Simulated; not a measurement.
**Trans-NiH2(CO)2 (C₂H₂NiO₂): a spread of methods and bases**

How do the results and run time of trans-NiH2(CO)2 (C₂H₂NiO₂) respond when the settings are drawn wide?

Program: an electronic-structure code, Gaussian basis. Level of theory: the settings change from run to run. These are calculated values, not measurements.

## Step 1: The geometry

The structure was relaxed beforehand with PBE-D4/def2-SVP.

7 atoms, charge 0, spin multiplicity 1.

Atoms are counted from 1 here; the program's logs count them from 0.

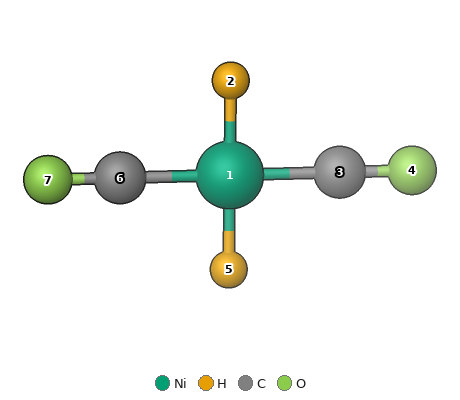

The geometry (nickel teal, hydrogen amber, carbon grey, oxygen green); atoms are numbered from 1 in the order of the file.

## Step 2: SVWN5/pcseg-2

Set apart from the defaults: atoms shaken by 0.08 Å, the search for lower states set to light.

in.yaml reads:

```yaml
crystal:
  periodic: [false, false, false]
  atoms:
    - {symbol: Ni, position_ang: [0.124960, 0.083708, -0.077299]}
    - {symbol: H, position_ang: [1.634838, -0.075560, 0.069413]}
    - {symbol: C, position_ang: [0.055185, 1.870496, 0.054805]}
    - {symbol: O, position_ang: [-0.014148, 2.843797, -0.021969]}
    - {symbol: H, position_ang: [-1.474151, -0.000160, 0.087692]}
    - {symbol: C, position_ang: [0.033043, -1.672324, -0.259752]}
    - {symbol: O, position_ang: [0.025209, -2.961952, 0.042029]}
basis:
  gaussian: {orbitals: pcseg-2}
hamiltonian: {xc: {name: SVWN5}}
scf: {lower_state_search: light}
```

The run is started by

```bash
> dft run in.yaml --threads 2 --pin off --events-out ev --progress --plain --max-ram 4352MiB
```

What it wrote:

```text
Functional definition: SVWN5
  name "SVWN5"
  cite "Dirac, Proc. Camb. Phil. Soc. 26, 376 (1930) doi:10.1017/S0305004100016108"
  cite "Slater, Phys. Rev. 81, 385 (1951) doi:10.1103/PhysRev.81.385"
  cite "Vosko, Wilk & Nusair, Can. J. Phys. 58, 1200 (1980) doi:10.1139/p80-159"
  exchange = slater_x
  correlation = vwn5_c
1177 factors; their error is unknown
mean field evaluation 1: about -47118.7575 eV, gradient 6.8e1 eV
mean field evaluation 2: about -46755.4676 eV, gradient 5.0e2 eV
mean field evaluation 4: about -47120.5399 eV, gradient 5.3e1 eV
mean field evaluation 8: about -47125.7863 eV, gradient 1.4e0 eV
mean field evaluation 16: about -47125.7448 eV, gradient 4.2e-2 eV
mean field -47125.74476785 eV, -1731.8391772416 hartree, gradient 5.7e-5 eV, S^2 0.000000; 0 other end points of the search recorded, 0 dependent functions left out
reference -47125.74480655 eV, -1731.8391786635 hartree; 29, 29 occupied and 175, 175 virtual orbitals, 1177 factors
Total energy: -47125.74480655 eV, -1731.8391786635 hartree
```

Wall time 2.2 s (2 threads of Intel Xeon Platinum 8375C at 2.90GHz, shared host).

## Step 3: r2SCAN0/def2-TZVP

in.yaml reads:

```yaml
crystal:
  periodic: [false, false, false]
  atoms:
    - {symbol: Ni, position_ang: [-0.001689, 0.000020, 0.008823]}
    - {symbol: H, position_ang: [1.508198, 0.005289, 0.035139]}
    - {symbol: C, position_ang: [-0.006758, 1.753573, -0.005013]}
    - {symbol: O, position_ang: [-0.009544, 2.906376, -0.019548]}
    - {symbol: H, position_ang: [-1.511611, -0.005482, -0.016430]}
    - {symbol: C, position_ang: [0.007009, -1.753461, 0.003321]}
    - {symbol: O, position_ang: [0.014406, -2.906304, -0.006291]}
basis:
  gaussian: {orbitals: def2-TZVP}
hamiltonian: {xc: {name: r2SCAN0}}
scf: {omitted_lower_state_checks: [starts]}
output: {forces: true}
```

Same command.

What it wrote:

```text
Functional definition: r2SCAN0
  name "r2SCAN0"
  cite "Bursch, Neugebauer, Ehlert & Grimme, J. Chem. Phys. 156, 134105 (2022) doi:10.1063/5.0086040"
  cite "Furness, Kaplan, Ning, Perdew & Sun, J. Phys. Chem. Lett. 11, 8208 (2020) doi:10.1021/acs.jpclett.0c02405"
  cite "Furness, Kaplan, Ning, Perdew & Sun, J. Phys. Chem. Lett. 11, 9248 (2020) doi:10.1021/acs.jpclett.0c03077"
  parent r2scan
  parameter a = 0.25
  parameter k0 = 0.174
  parameter k1 = 0.065
  parameter a1 = 4.9479
  exchange = (1 - a)*r2scan_x(k0 = k0, k1 = k1, a1 = a1) + a*exact_x
  correlation = r2scan_c
these checks for a lower state are left out or cut short: starts
1288 factors; their error is unknown
mean field evaluation 1: about -47232.7212 eV, gradient 8.0e1 eV
mean field evaluation 2: about -46843.5422 eV, gradient 5.2e2 eV
mean field evaluation 4: about -47239.0658 eV, gradient 2.7e1 eV
mean field evaluation 8: about -47240.2224 eV, gradient 9.0e-2 eV
mean field evaluation 16: about -47240.3440 eV, gradient 8.2e-4 eV
mean field -47240.34395524 eV, -1736.0506196999 hartree, gradient 7.3e-6 eV, S^2 0.000000; 0 other end points of the search recorded, 0 dependent functions left out
the calculation of the forces begins
reference -47240.34396417 eV, -1736.0506200280 hartree; 29, 29 occupied and 152, 152 virtual orbitals, 1288 factors
Total energy: -47240.34396417 eV, -1736.0506200280 hartree
Atom 0 at    -0.001689     0.000020     0.008823 Å, force     0.000918     0.000875     0.004466 eV/Å
Atom 1 at     1.508198     0.005289     0.035139 Å, force    -0.326872    -0.000884    -0.008655 eV/Å
Atom 2 at    -0.006758     1.753573    -0.005013 Å, force    -0.009222     3.333215    -0.044538 eV/Å
Atom 3 at    -0.009544     2.906376    -0.019548 Å, force     0.007833    -3.301514     0.045585 eV/Å
Atom 4 at    -1.511611    -0.005482    -0.016430 Å, force     0.327460     0.001237     0.002508 eV/Å
Atom 5 at     0.007009    -1.753461     0.003321 Å, force     0.023041    -3.334916    -0.031704 eV/Å
Atom 6 at     0.014406    -2.906304    -0.006291 Å, force    -0.023158     3.301986     0.032337 eV/Å
Dipole moment:     0.000617     0.000116     0.002519 e Å
Checks for a lower state left out: starts
```

Wall time 9 s (2 threads of Intel Xeon Platinum 8375C at 2.90GHz, shared host).

Largest force 3.335 eV/Å, dipole 0.01 D.

## Step 4: PBEsol/STO-3G

Options: D3(BJ) dispersion.

Changes to in.yaml since step 3:

```diff
@@ -11,4 +11,4 @@
 basis:
-  gaussian: {orbitals: def2-TZVP}
-hamiltonian: {xc: {name: r2SCAN0}}
+  gaussian: {orbitals: STO-3G}
+hamiltonian: {xc: {name: PBEsol}, dispersion: d3bj}
 scf: {omitted_lower_state_checks: [starts]}
```

Same command.

What it wrote:

```text
Functional definition: PBEsol
  name "PBEsol"
  cite "Perdew et al., Phys. Rev. Lett. 100, 136406 (2008) doi:10.1103/PhysRevLett.100.136406"
  cite "Perdew, Burke & Ernzerhof, Phys. Rev. Lett. 77, 3865 (1996) doi:10.1103/PhysRevLett.77.3865"
  parent pbesol
  exchange = pbesol_x
  correlation = pbesol_c
these checks for a lower state are left out or cut short: starts
471 factors; integrals over basis functions are off by at most 2.2e-3 eV
mean field evaluation 1: about -46076.1278 eV, gradient 2.6e2 eV
mean field evaluation 2: about -45767.4155 eV, gradient 2.3e2 eV
mean field evaluation 4: about -46035.5591 eV, gradient 2.7e2 eV
mean field evaluation 8: about -46445.6685 eV, gradient 1.7e2 eV
mean field evaluation 16: about -46627.8893 eV, gradient 7.1e-2 eV
mean field -46627.67249407 eV, -1713.5353587857 hartree, gradient 2.3e-5 eV, S^2 0.000000; 0 other end points of the search recorded, 0 dependent functions left out
the calculation of the forces begins
reference -46627.67251624 eV, -1713.5353596002 hartree; 29, 29 occupied and 11, 11 virtual orbitals, 471 factors
Total energy: -46627.72919935 eV, -1713.5374426661 hartree
Atom 0 at    -0.001689     0.000020     0.008823 Å, force    -0.679347    -0.003334    -0.032385 eV/Å
Atom 1 at     1.508198     0.005289     0.035139 Å, force    -1.053865    -0.003265    -0.016612 eV/Å
Atom 2 at    -0.006758     1.753573    -0.005013 Å, force     0.465055   -13.509455     0.119516 eV/Å
Atom 3 at    -0.009544     2.906376    -0.019548 Å, force    -0.032550     8.170053    -0.092961 eV/Å
Atom 4 at    -1.511611    -0.005482    -0.016430 Å, force     0.909483     0.003184     0.022089 eV/Å
Atom 5 at     0.007009    -1.753461     0.003321 Å, force     0.353294    13.511951     0.057176 eV/Å
Atom 6 at     0.014406    -2.906304    -0.006291 Å, force     0.037930    -8.169134    -0.056824 eV/Å
Dipole moment:    -0.031292    -0.000092    -0.000339 e Å
Checks for a lower state left out: starts
```

Run time: 1.9 s. Hardware: 2 threads of Intel Xeon Platinum 8375C at 2.90GHz, shared host.

Largest force 13.518 eV/Å, dipole 0.15 D.

## Step 5: revPBE/def2-SVPD

This run has unrestricted orbitals, D4 dispersion.

Changes to in.yaml since step 4:

```diff
@@ -11,4 +11,5 @@
 basis:
-  gaussian: {orbitals: STO-3G}
-hamiltonian: {xc: {name: PBEsol}, dispersion: d3bj}
+  gaussian: {orbitals: def2-SVPD}
+magnetization: {spin_polarized: true, initial_magnetization: 0}
+hamiltonian: {xc: {name: revPBE}, dispersion: d4}
 scf: {omitted_lower_state_checks: [starts]}
```

The command is unchanged.

What it wrote:

```text
Functional definition: revPBE
  name "revPBE"
  cite "Zhang & Yang, Phys. Rev. Lett. 80, 890 (1998) doi:10.1103/PhysRevLett.80.890"
  cite "Perdew, Burke & Ernzerhof, Phys. Rev. Lett. 77, 3865 (1996) doi:10.1103/PhysRevLett.77.3865"
  parameter kappa = 1.245
  parameter beta = 0.06672455060314922
  exchange = pbe_x(kappa = kappa, mu = beta*pi^2/3)
  correlation = pbe_c(beta = beta)
these checks for a lower state are left out or cut short: starts
1229 factors; their error is unknown
mean field evaluation 1: about -47227.1117 eV, gradient 3.3e1 eV
mean field evaluation 2: about -47192.1491 eV, gradient 1.2e2 eV
mean field evaluation 4: about -47229.0471 eV, gradient 2.6e1 eV
mean field evaluation 8: about -47231.0812 eV, gradient 9.5e-2 eV
mean field evaluation 16: about -47231.0224 eV, gradient 1.3e-4 eV
mean field -47231.02237240 eV, -1735.7080578490 hartree, gradient 4.2e-5 eV, S^2 0.000000; 0 other end points of the search recorded, 0 dependent functions left out
the calculation of the forces begins
reference -47231.02245070 eV, -1735.7080607264 hartree; 29, 29 occupied and 107, 107 virtual orbitals, 1229 factors
Total energy: -47231.42834952 eV, -1735.7229772329 hartree
Atom 0 at    -0.001689     0.000020     0.008823 Å, force    -0.000414     0.001156     0.013273 eV/Å
Atom 1 at     1.508198     0.005289     0.035139 Å, force     0.049328     0.000428    -0.000210 eV/Å
Atom 2 at    -0.006758     1.753573    -0.005013 Å, force    -0.001426     0.213844    -0.008944 eV/Å
Atom 3 at    -0.009544     2.906376    -0.019548 Å, force    -0.000626     0.202803     0.002654 eV/Å
Atom 4 at    -1.511611    -0.005482    -0.016430 Å, force    -0.048999    -0.000204    -0.001900 eV/Å
Atom 5 at     0.007009    -1.753461     0.003321 Å, force     0.002733    -0.215742    -0.009242 eV/Å
Atom 6 at     0.014406    -2.906304    -0.006291 Å, force    -0.000595    -0.202285     0.004369 eV/Å
Dipole moment:     0.000520     0.000097     0.002955 e Å
Checks for a lower state left out: starts
```

Run time: 5.5 s. Hardware: 2 threads of Intel Xeon Platinum 8375C at 2.90GHz, shared host.

Largest force 0.216 eV/Å, dipole 0.01 D, ⟨S²⟩ 0.000.

## Step 6: PBE0/def2-TZVP

Options: atoms shaken by 0.15 Å, a grid of angular degree 47, the search for lower states set to full.

in.yaml reads:

```yaml
crystal:
  periodic: [false, false, false]
  atoms:
    - {symbol: Ni, position_ang: [-0.033896, 0.298732, -0.411041]}
    - {symbol: H, position_ang: [1.459204, -0.016563, 0.159894]}
    - {symbol: C, position_ang: [-0.226787, 1.830487, -0.242934]}
    - {symbol: O, position_ang: [0.103030, 2.879095, -0.053515]}
    - {symbol: H, position_ang: [-1.544808, 0.156179, 0.163474]}
    - {symbol: C, position_ang: [-0.119379, -1.681848, -0.029115]}
    - {symbol: O, position_ang: [0.246586, -2.680274, -0.048887]}
basis:
  gaussian: {orbitals: def2-TZVP, final_grid: {core_spheres: 20, valence_spheres: 16, degree: 47}}
hamiltonian: {xc: {name: PBE0}}
scf: {lower_state_search: full}
output: {forces: true}
```

The command is unchanged.

What it wrote:

```text
Functional definition: PBE0
  name "PBE0"
  cite "Adamo & Barone, J. Chem. Phys. 110, 6158 (1999) doi:10.1063/1.478522"
  cite "Perdew, Burke & Ernzerhof, Phys. Rev. Lett. 77, 3865 (1996) doi:10.1103/PhysRevLett.77.3865"
  parent pbe
  parameter a = 0.25
  parameter kappa = 0.804
  parameter beta = 0.06672455060314922
  exchange = (1 - a)*pbe_x(kappa = kappa, mu = beta*pi^2/3) + a*exact_x
  correlation = pbe_c(beta = beta)
1288 factors; their error is unknown
mean field evaluation 1: about -47222.0188 eV, gradient 8.2e1 eV
mean field evaluation 2: about -46795.3115 eV, gradient 5.2e2 eV
mean field evaluation 4: about -47229.1689 eV, gradient 2.9e1 eV
mean field evaluation 8: about -47230.4732 eV, gradient 7.4e-1 eV
mean field evaluation 16: about -47230.5934 eV, gradient 2.6e-3 eV
mean field evaluation 32: about -47158.9015 eV, gradient 1.7e2 eV
mean field evaluation 64: about -47221.9585 eV, gradient 3.5e1 eV
mean field evaluation 96: about -47219.9623 eV, gradient 9.9e1 eV
mean field -47230.59336627 eV, -1735.6922921643 hartree, gradient 2.4e-5 eV, S^2 0.000000; 5 other end points of the search recorded, 0 dependent functions left out
the calculation of the forces begins
reference -47230.59339468 eV, -1735.6922932085 hartree; 29, 29 occupied and 152, 152 virtual orbitals, 1288 factors
Total energy: -47230.59339468 eV, -1735.6922932085 hartree
Atom 0 at    -0.033896     0.298732    -0.411041 Å, force    -2.073505    -8.632604     1.937172 eV/Å
Atom 1 at     1.459204    -0.016563     0.159894 Å, force    -0.487107     0.666952    -0.916726 eV/Å
Atom 2 at    -0.226787     1.830487    -0.242934 Å, force     1.348707     2.783016     0.096835 eV/Å
Atom 3 at     0.103030     2.879095    -0.053515 Å, force    -0.490949     3.701079     0.596188 eV/Å
Atom 4 at    -1.544808     0.156179     0.163474 Å, force     0.934581     0.499757    -1.130545 eV/Å
Atom 5 at    -0.119379    -1.681848    -0.029115 Å, force    -1.803774    10.264027    -0.857311 eV/Å
Atom 6 at     0.246586    -2.680274    -0.048887 Å, force     2.572046    -9.282227     0.274387 eV/Å
Dipole moment:    -0.310568    -0.361170    -0.123534 e Å
```

Run time: 22 s. Hardware: 2 threads of Intel Xeon Platinum 8375C at 2.90GHz, shared host; peak memory 0.57 GiB.

Largest force 10.457 eV/Å, dipole 2.36 D.

## Step 7: PBEsol/STO-3G

This run has density fitting with def2-universal-jkfit, a grid of angular degree 23.

in.yaml reads:

```yaml
crystal:
  periodic: [false, false, false]
  atoms:
    - {symbol: Ni, position_ang: [-0.001689, 0.000020, 0.008823]}
    - {symbol: H, position_ang: [1.508198, 0.005289, 0.035139]}
    - {symbol: C, position_ang: [-0.006758, 1.753573, -0.005013]}
    - {symbol: O, position_ang: [-0.009544, 2.906376, -0.019548]}
    - {symbol: H, position_ang: [-1.511611, -0.005482, -0.016430]}
    - {symbol: C, position_ang: [0.007009, -1.753461, 0.003321]}
    - {symbol: O, position_ang: [0.014406, -2.906304, -0.006291]}
basis:
  gaussian: {orbitals: STO-3G, fitting: {mean_field: def2-universal-jkfit}, final_grid: {core_spheres: 8, valence_spheres: 7, degree: 23}}
hamiltonian: {xc: {name: PBEsol}}
scf: {omitted_lower_state_checks: [starts]}
output: {forces: true}
```

The command is unchanged.

What it wrote:

```text
Functional definition: PBEsol
  name "PBEsol"
  cite "Perdew et al., Phys. Rev. Lett. 100, 136406 (2008) doi:10.1103/PhysRevLett.100.136406"
  cite "Perdew, Burke & Ernzerhof, Phys. Rev. Lett. 77, 3865 (1996) doi:10.1103/PhysRevLett.77.3865"
  parent pbesol
  exchange = pbesol_x
  correlation = pbesol_c
these checks for a lower state are left out or cut short: starts
604 factors; integrals over basis functions are off by at most 1.5e-2 eV
mean field evaluation 1: about -46076.1540 eV, gradient 2.6e2 eV
mean field evaluation 2: about -45766.7093 eV, gradient 2.3e2 eV
mean field evaluation 4: about -46035.4919 eV, gradient 2.7e2 eV
mean field evaluation 8: about -46445.6535 eV, gradient 1.7e2 eV
mean field evaluation 16: about -46627.7545 eV, gradient 7.8e-2 eV
mean field -46627.75537253 eV, -1713.5384045127 hartree, gradient 1.1e-5 eV, S^2 0.000000; 0 other end points of the search recorded, 0 dependent functions left out
the calculation of the forces begins
reference -46627.75539442 eV, -1713.5384053173 hartree; 29, 29 occupied and 11, 11 virtual orbitals, 604 factors
Total energy: -46627.75539442 eV, -1713.5384053173 hartree
Atom 0 at    -0.001689     0.000020     0.008823 Å, force    -0.679260    -0.003349    -0.032243 eV/Å
Atom 1 at     1.508198     0.005289     0.035139 Å, force    -1.052147    -0.003267    -0.016628 eV/Å
Atom 2 at    -0.006758     1.753573    -0.005013 Å, force     0.464899   -13.497351     0.119268 eV/Å
Atom 3 at    -0.009544     2.906376    -0.019548 Å, force    -0.032544     8.165714    -0.092756 eV/Å
Atom 4 at    -1.511611    -0.005482    -0.016430 Å, force     0.907899     0.003187     0.022016 eV/Å
Atom 5 at     0.007009    -1.753461     0.003321 Å, force     0.353259    13.499863     0.056976 eV/Å
Atom 6 at     0.014406    -2.906304    -0.006291 Å, force     0.037893    -8.164797    -0.056633 eV/Å
Dipole moment:    -0.031291    -0.000092    -0.000338 e Å
Checks for a lower state left out: starts
```

Run time: 0.9 s. Hardware: 2 threads of Intel Xeon Platinum 8375C at 2.90GHz, shared host.

Largest force 13.506 eV/Å, dipole 0.15 D.

## Step 8: The runs in one table

```tsv
level	charge	multiplicity	geometry	functions	energy (eV)	time
SVWN5/pcseg-2	0	1	shaken	204	-47125.745	2.2 s
r2SCAN0/def2-TZVP	0	1	relaxed	181	-47240.344	9 s
PBEsol/STO-3G	0	1	relaxed	40	-46627.729	1.9 s
revPBE/def2-SVPD	0	1	relaxed	136	-47231.428	5.5 s
PBE0/def2-TZVP	0	1	shaken	181	-47230.593	22 s
PBEsol/STO-3G	0	1	relaxed	40	-46627.755	0.9 s
```

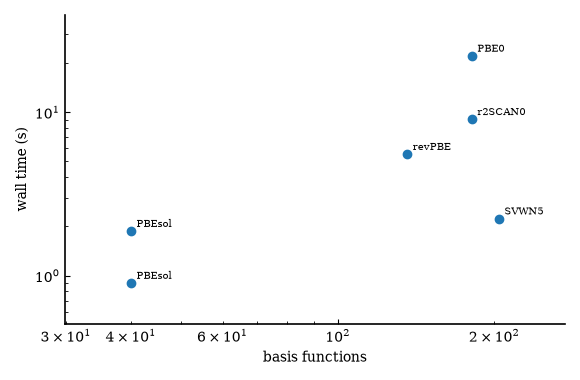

Wall time against the number of basis functions (shared host).

## Step 9: Outcome

| quantity | value |
| --- | --- |
| runs | 6 |
| quickest | PBEsol/STO-3G, 0.9 s |
| slowest | PBE0/def2-TZVP, 22 s |
| spread of total energies, same state and geometry | 612.6 eV |
| dipole, same state and geometry | 0.01 to 0.15 D |

What this shows: PBE0/def2-TZVP took 25 times as long as PBEsol/STO-3G. The jobs differ in tasks and options as well as level. Total energies at one charge and spin differ by 613 eV between levels, so only differences within one level mean anything. At the PBE-D4/def2-SVP geometry and in the same state, runs without warnings or point charges leave forces up to 13.52 eV/Å (PBEsol/STO-3G).
